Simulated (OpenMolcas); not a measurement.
**Au⁶⁺ among point charges: CASSCF and CASPT2 levels and susceptibility**

How does a field of 5 point charges split the states of Au⁶⁺, and what χT follows?

The numbers are computed with OpenMolcas 26.06 (state-averaged CASSCF and CASPT2, spin-orbit coupling by RASSI with atomic mean-field integrals), except any that are marked as measured or tabulated.

**1. Starting point**

* Species: Au⁶⁺ (gold, Z = 79, 73 electrons)
* Basis: ANO-RCC-VDZP [7s6p4d2f], 59 functions
* Scalar Hamiltonian: DKH2, point nucleus
* Inactive shells: 1s 2s 2p 3s 3p 3d 4s 4p 4d 4f 5s 5p
* Active space: 5 electrons in 5 orbitals (5d)
* Some configurations of this space: 5d⁵
* Orbitals: optimised for each spin and parity, averaged over all roots

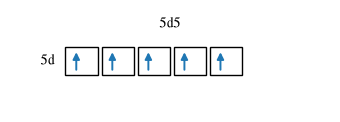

Occupation of the outer shells (arrows by Hund's rule).

The ion sits among 5 point charges of -2 e arranged as a square pyramid (C4v), 1.93 Å from the ion, with the axial distance 2.297 Å.

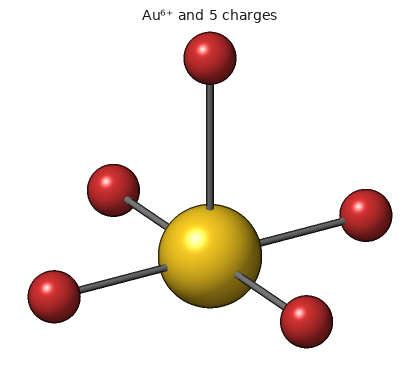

The ion and the point charges (red).

The work runs as a chain of OpenMolcas steps in one folder; each step below is one input file. Labels, J, g values, rates, χT and fits are worked out afterwards by a script from the matrices that RASSI stores.

**2. Basis and integrals**

The input, a.inp:

```
&GATEWAY
Coord
1

Au 0.0 0.0 0.0
Basis=ANO-RCC-VDZP
Group=NoSym
NoMove
AngMom=0.0 0.0 0.0
AMFI
XField
5 Angstrom 0
1.930000 0.000000 0.000000 -2.000000
0.000000 1.930000 0.000000 -2.000000
-1.930000 0.000000 0.000000 -2.000000
0.000000 -1.930000 0.000000 -2.000000
0.000000 0.000000 2.296700 -2.000000
&SEWARD
```

On the command line:

```bash
$ OMP_NUM_THREADS=1 MOLCAS_MEM=1689 MOLCAS_PROJECT=a pymolcas a.inp > a.log
```

Standard output:

```text
Basis set label: AU.ANO-RCC...7S6P4D2F.

      Electronic valence basis set:
      ------------------
      Associated Effective Charge  79.000000 au
      Associated Actual Charge     79.000000 au
      Nuclear Model: Point charge

      Shell  nPrim  nBasis  Cartesian Spherical Contaminant
         s      24       7        X
         p      21       6        X
         d      15       4                 X
         f      11       2                 X
                  Relativistic Douglas-Kroll-Hess integrals:
                    - DKH order of Hamiltonian: 2
                    - DKH order of Properties : 0
                  Atomic mean-field integrals
```

**3. Reference wave functions, sextets, 1 root**

The input, a.inp:

```
&RASSCF
FileOrb=start.orb
Symmetry=1
Spin=6
nActEl=5 0 0
Inactive=34
Ras2=5
CIRoot=1 1 1
SDav=1
CIMx=300
Iter=120 100
PrWF=0.3
OrbListing=Nothing
MaxOrb=0
>>> COPY $Project.JobIph JOB001
```

On the command line:

```bash
$ OMP_NUM_THREADS=1 MOLCAS_MEM=1689 MOLCAS_PROJECT=a pymolcas a.inp > a.log
```

start.orb holds the contracted functions of the basis, ordered by shell, or the orbitals of the step before.

Standard output:

```text
Wave function specifications:
      -----------------------------

      Number of closed shell electrons          68
      Number of electrons in active shells       5
      Max number of holes in RAS1 space          0
      Max nr of electrons in RAS3 space          0
      Number of inactive orbitals               34
      Number of active orbitals                  5
      Number of secondary orbitals              20
      Spin quantum number                      2.5
      State symmetry                             1
Orbital specifications:
      -----------------------

      Symmetry species                           1
                                                 a
      Frozen orbitals                            0
      Inactive orbitals                         34
      Active orbitals                            5
      RAS1 orbitals                              0
      RAS2 orbitals                              5
      RAS3 orbitals                              0
      Secondary orbitals                        20
      Deleted orbitals                           0
      Number of basis functions                 59
      Number of CSFs                             1
      Number of root(s) required                 1
      Iter CI   SX   CI       RASSCF       Energy    max ROT     max BLB   max BLB  Level Ln srch  Step   QN
          iter iter root      energy       change     param      element    value   shift minimum  type update
 Nr of preliminary CI iterations:   1
      Total energies have been shifted. Add               -18000.00 au
        1   1    8    1  -999.88177602    0.00E+00   2.46E-01*  39  52 1  7.20E-01*  0.00   0.00    SX    NO
        2   1    8    1 -1000.86076432   -9.79E-01*  4.03E-02   27  56 1 -1.27E-01*  0.00   0.00    SX    NO
        3   1    7    1 -1000.89080792   -3.00E-02*  2.39E-03   18  47 1  1.23E-02*  0.00   0.00    SX    NO
        4   1    6    1 -1000.89091717   -1.09E-04*  3.80E-04   34  47 1  2.05E-03*  0.00   0.00    SX    NO
        5   1    5    1 -1000.89091984   -2.67E-06*  8.89E-05   27  56 1  3.90E-04*  0.00   0.83    QN   YES
        6   1    4    1 -1000.89092005   -2.11E-07*  1.12E-05   34  37 1 -2.69E-05   0.00   1.04    QN   YES
        7   1    3    1 -1000.89092005   -1.11E-09   3.40E-06   34  37 1 -7.56E-06   0.00   1.21    QN   YES
      Convergence after  7 iterations
        8   1    3    1 -1000.89092005   -7.64E-11   3.40E-06   34  44 1  6.48E-07   0.00   1.21    QN   YES
      Natural orbitals and occupation numbers for root  1
      sym 1:   1.000000   1.000000   1.000000   1.000000   1.000000
::    RASSCF root number  1 Total energy: -19000.89092005
```

**4. Reference wave functions, quartets, 24 roots**

The input, a.inp:

```
&RASSCF
FileOrb=start.orb
Symmetry=1
Spin=4
nActEl=5 0 0
Inactive=34
Ras2=5
CIRoot=24 24 1
SDav=24
CIMx=300
Iter=120 100
PrWF=0.3
OrbListing=Nothing
MaxOrb=0
>>> COPY $Project.JobIph JOB002
```

On the command line:

```bash
$ OMP_NUM_THREADS=1 MOLCAS_MEM=1689 MOLCAS_PROJECT=a pymolcas a.inp > a.log
```

Standard output, cut to the lines that bear on the results:

```text
[...]
      Number of active orbitals                  5
[...]
      Spin quantum number                      1.5
[...]
      Active orbitals                            5
[...]
      Number of CSFs                            24
      Number of root(s) required                24
[...]
      Convergence after  7 iterations
[...]
      Natural orbitals and occupation numbers for root  1
      sym 1:   0.988629   1.860815   1.018072   0.997417   0.135067
      Natural orbitals and occupation numbers for root  2
      sym 1:   1.018072   0.135067   0.988629   1.860815   0.997417
      Natural orbitals and occupation numbers for root  3
      sym 1:   1.000000   0.223040   1.776960   1.000000   1.000000
::    RASSCF root number  1 Total energy: -19000.77946352
::    RASSCF root number  2 Total energy: -19000.77946352
::    RASSCF root number  3 Total energy: -19000.77338338
[...]
::    RASSCF root number 21 Total energy: -19000.62923416
::    RASSCF root number 22 Total energy: -19000.61299528
::    RASSCF root number 23 Total energy: -19000.61299528
::    RASSCF root number 24 Total energy: -19000.60288517
```

**5. CASSCF: doublets, 75 roots**

The input, a.inp:

```
&RASSCF
FileOrb=start.orb
Symmetry=1
Spin=2
nActEl=5 0 0
Inactive=34
Ras2=5
CIRoot=75 75 1
SDav=75
CIMx=300
Iter=120 100
PrWF=0.3
OrbListing=Nothing
MaxOrb=0
>>> COPY $Project.JobIph JOB003
```

Standard output, cut to the lines that bear on the results:

```text
[...]
      Number of active orbitals                  5
[...]
      Spin quantum number                      0.5
[...]
      Active orbitals                            5
[...]
      Number of CSFs                            75
      Number of root(s) required                75
[...]
      Convergence after  6 iterations
[...]
      Natural orbitals and occupation numbers for root  1
      sym 1:   1.037557   0.136910   0.298855   1.763339   1.763339
      Natural orbitals and occupation numbers for root  2
      sym 1:   1.134023   0.173942   0.846761   1.077622   1.767652
      Natural orbitals and occupation numbers for root  3
      sym 1:   1.134023   0.173942   0.846761   1.767652   1.077622
::    RASSCF root number  1 Total energy: -19000.71416173
::    RASSCF root number  2 Total energy: -19000.70987954
::    RASSCF root number  3 Total energy: -19000.70987954
[...]
::    RASSCF root number 27 Total energy: -19000.65809385
::    RASSCF root number 28 Total energy: -19000.65491300
::    RASSCF root number 29 Total energy: -19000.65491300
::    RASSCF root number 30 Total energy: -19000.65001753
```

**6. State interaction with spin-orbit coupling**

The input, a.inp:

```
&RASSI
NrOfJobIphs=3 1 24 75
1
1 2 3 4 5 6 7 8 9 10 11 12 13 14 15 16 17 18 19 20 21 22 23 24
1 2 3 4 5 6 7 8 9 10 11 12 13 14 15 16 17 18 19 20 21 22 23 24 25 26 27
28 29 30 31 32 33 34 35 36 37 38 39 40 41 42 43 44 45 46 47 48 49 50 51
52 53 54 55 56 57 58 59 60 61 62 63 64 65 66 67 68 69 70 71 72 73 74 75
IphNames
JOB001
JOB002
JOB003
EJob
SpinOrbit
DIPRint=1.0
SOCoupling=1000.0
Subsets=2
Property=9
'ANGMOM' 1 'ANGMOM' 2 'ANGMOM' 3 'MLTPL  1' 1 'MLTPL  1' 2 'MLTPL  1' 3
'AMFI' 1 'AMFI' 2 'AMFI' 3
SOProperty=3
'ANGMOM' 1 'ANGMOM' 2 'ANGMOM' 3
```

Standard output, cut to the lines that bear on the results:

```text
SPIN-FREE ENERGIES:
  (Shifted by EMIN (a.u.) =     -19000.8909200482)
 SF State       Relative EMIN(au)   Rel lowest level(eV)    D:o, cm**(-1)      L_eff
     1             0.0000000000        0.0000000000              0.0000         0.0
     2             0.1114565277        3.0328866259          24461.8803         3.4
     3             0.1114565277        3.0328866259          24461.8803         3.4
     4             0.1175366664        3.1983356287          25796.3165         3.5
     5             0.1274562206        3.4682604469          27973.4070         3.4
     6             0.1355820627        3.6893758772          29756.8232         3.3
     7             0.1355820627        3.6893758772          29756.8232         3.3
     8             0.1360745007        3.7027757979          29864.9009         3.8
     9             0.1450700934        3.9475583438          31839.2053         4.0
    10             0.1461567983        3.9771290899          32077.7094         4.0
[...]
Eigenvalues of complex Hamiltonian:
   -----------------------------------
  (Shifted by EMIN (a.u.) =     -19000.8909200482)
 SO State       Relative EMIN(au)   Rel lowest level(eV)    D:o, cm**(-1)     J-value
     1            -0.0384566088        0.0000000000              0.0000         2.5
     2            -0.0384566088        0.0000000000              0.0000         2.5
     3            -0.0364525022        0.0545345207            439.8506         2.1
     4            -0.0364525022        0.0545345207            439.8506         2.1
     5            -0.0325301247        0.1612678489           1300.7129         1.2
     6            -0.0325301247        0.1612678489           1300.7129         1.2
     7             0.0388959669        2.1048708144          16976.9280         2.6
     8             0.0388959669        2.1048708144          16976.9280         2.6
     9             0.0449909565        2.2707239318          18314.6236         2.4
    10             0.0449909565        2.2707239318          18314.6236         2.4
    11             0.0619328056        2.7317351298          22032.9297         2.9
[...]
```

These steps took 22 s in all on 1 thread, shared host.

Spin-free states:

| state | degeneracy | E (cm-1) | free-ion L (%) |
| --- | --- | --- | --- |
| sextet | 1 | 0 | S (100) |
| quartet | 2 | 24462 | G (58) |
| quartet | 1 | 25796 | G (61) |
| quartet | 1 | 27973 | G (72) |
| quartet | 2 | 29757 | G (60) |
| quartet | 1 | 29865 | G (85) |
| quartet | 1 | 31839 | G (100) |
| quartet | 1 | 32078 | G (100) |
| quartet | 2 | 32997 | G (63) |
| quartet | 1 | 36123 | D (64) |
| quartet | 1 | 37309 | D (81) |
| quartet | 1 | 38615 | D (100) |
| doublet | 1 | 38794 | I (56) |
| doublet | 2 | 39734 | I (64) |
| quartet | 1 | 40927 | P (73) |
| doublet | 1 | 40938 | I (69) |
| doublet | 1 | 41553 | I (70) |
| doublet | 2 | 42403 | I (68) |
| quartet | 2 | 42434 | P (56) |
| doublet | 1 | 42658 | I (78) |
| doublet | 1 | 43069 | I (55) |
| doublet | 1 | 43482 | I (66) |
| doublet | 2 | 44024 | I (68) |
| doublet | 1 | 44313 | I (85) |

With spin-orbit coupling:

```csv
E (cm-1),Degeneracy,2S+1,g
0.0,2,6,1.87 5.59 5.59
439.9,2,6,1.37 1.37 5.22
1301,2,6,1.40 1.40 9.15
16977,2,4,1.09 3.67 3.67
18315,2,4,1.66 1.82 1.82
22033,2,4,1.35 3.95 3.95
24406,2,4,1.20 4.04 4.04
25386,2,4,1.91 2.02 2.02
27056,2,4,1.07 1.07 5.51
27057,2,4,1.31 3.27 3.27
29442,2,4,0.02 2.16 2.16
29927,2,4,0.27 0.27 3.34
30295,2,4,1.28 1.28 8.25
30625,2,4,2.93 2.93 4.50
31382,2,4,2.57 2.57 3.96
31408,2,4,0.94 1.79 1.79
32191,2,4,0.50 2.85 2.85
32853,2,4,0.26 2.85 2.85
33845,2,4,0.52 3.48 3.48
33961,2,4,0.86 0.86 7.35
34641,2,4,0.14 0.14 4.94
35252,2,4,2.38 2.38 3.86
35645,2,4,1.38 1.38 5.40
36769,2,4,1.22 2.14 2.14
```

The table of states holds 24 of 75 computed; the rest, higher up, is left out. Principal g values are given for doublets only; a zero marks a field direction without first-order Zeeman splitting.

Powder χT (cm³ K/mol): 2.07 at 2 K, 2.09 at 5 K, 2.12 at 10 K, 2.17 at 20 K, 2.33 at 50 K, 2.60 at 100 K, 2.84 at 150 K, 3.03 at 200 K, 3.17 at 250 K, 3.28 at 300 K.

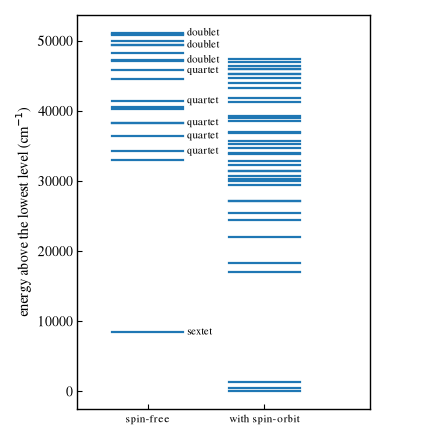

The states in the field without (left) and with (right) spin-orbit coupling.

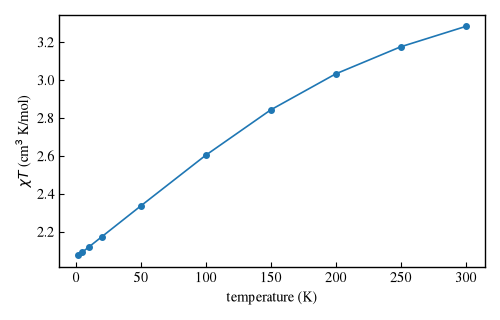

χT against temperature.

[end of part 1 of 2]
